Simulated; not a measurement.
# The crystal structure of EuN

EuN, cubic, space group Fm3̄m (No. 225); a = 4.965 Å. Cell and atoms were relaxed with PBEsol.

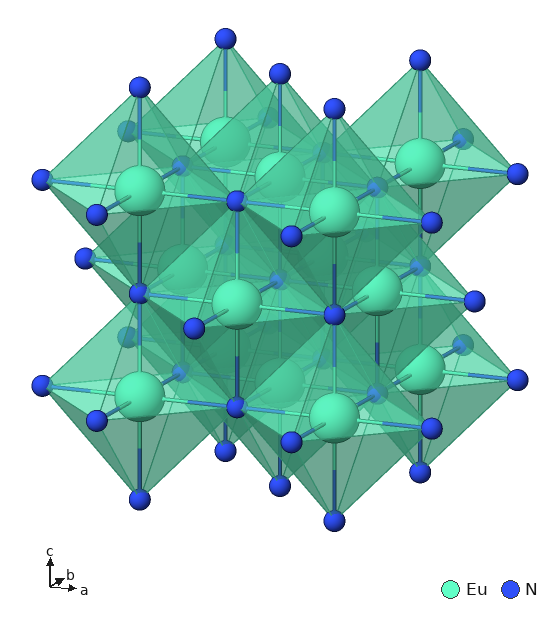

The Eu atoms sit inside the shaded polyhedra. The frame is the conventional cell. Atoms beyond the cell are drawn where they complete the neighbours of those inside.

Each Eu has six N neighbours, 2.48 Å away, at the corners of a regular octahedron. The EuN₆ octahedra share edges and corners with one another. Each N is bound to six Eu. The bonds link all atoms into one three-dimensional net.

With 4 formula units in a cell of 122.4 Å³ the density is 9.00 g/cm³.

The run (cell relaxation, PBEsol, spin-polarised, EuN, 2 atoms, k-mesh 12×12×12, cutoff 420 eV) took 17 s on 4 threads of Arm Neoverse V1, shared host.
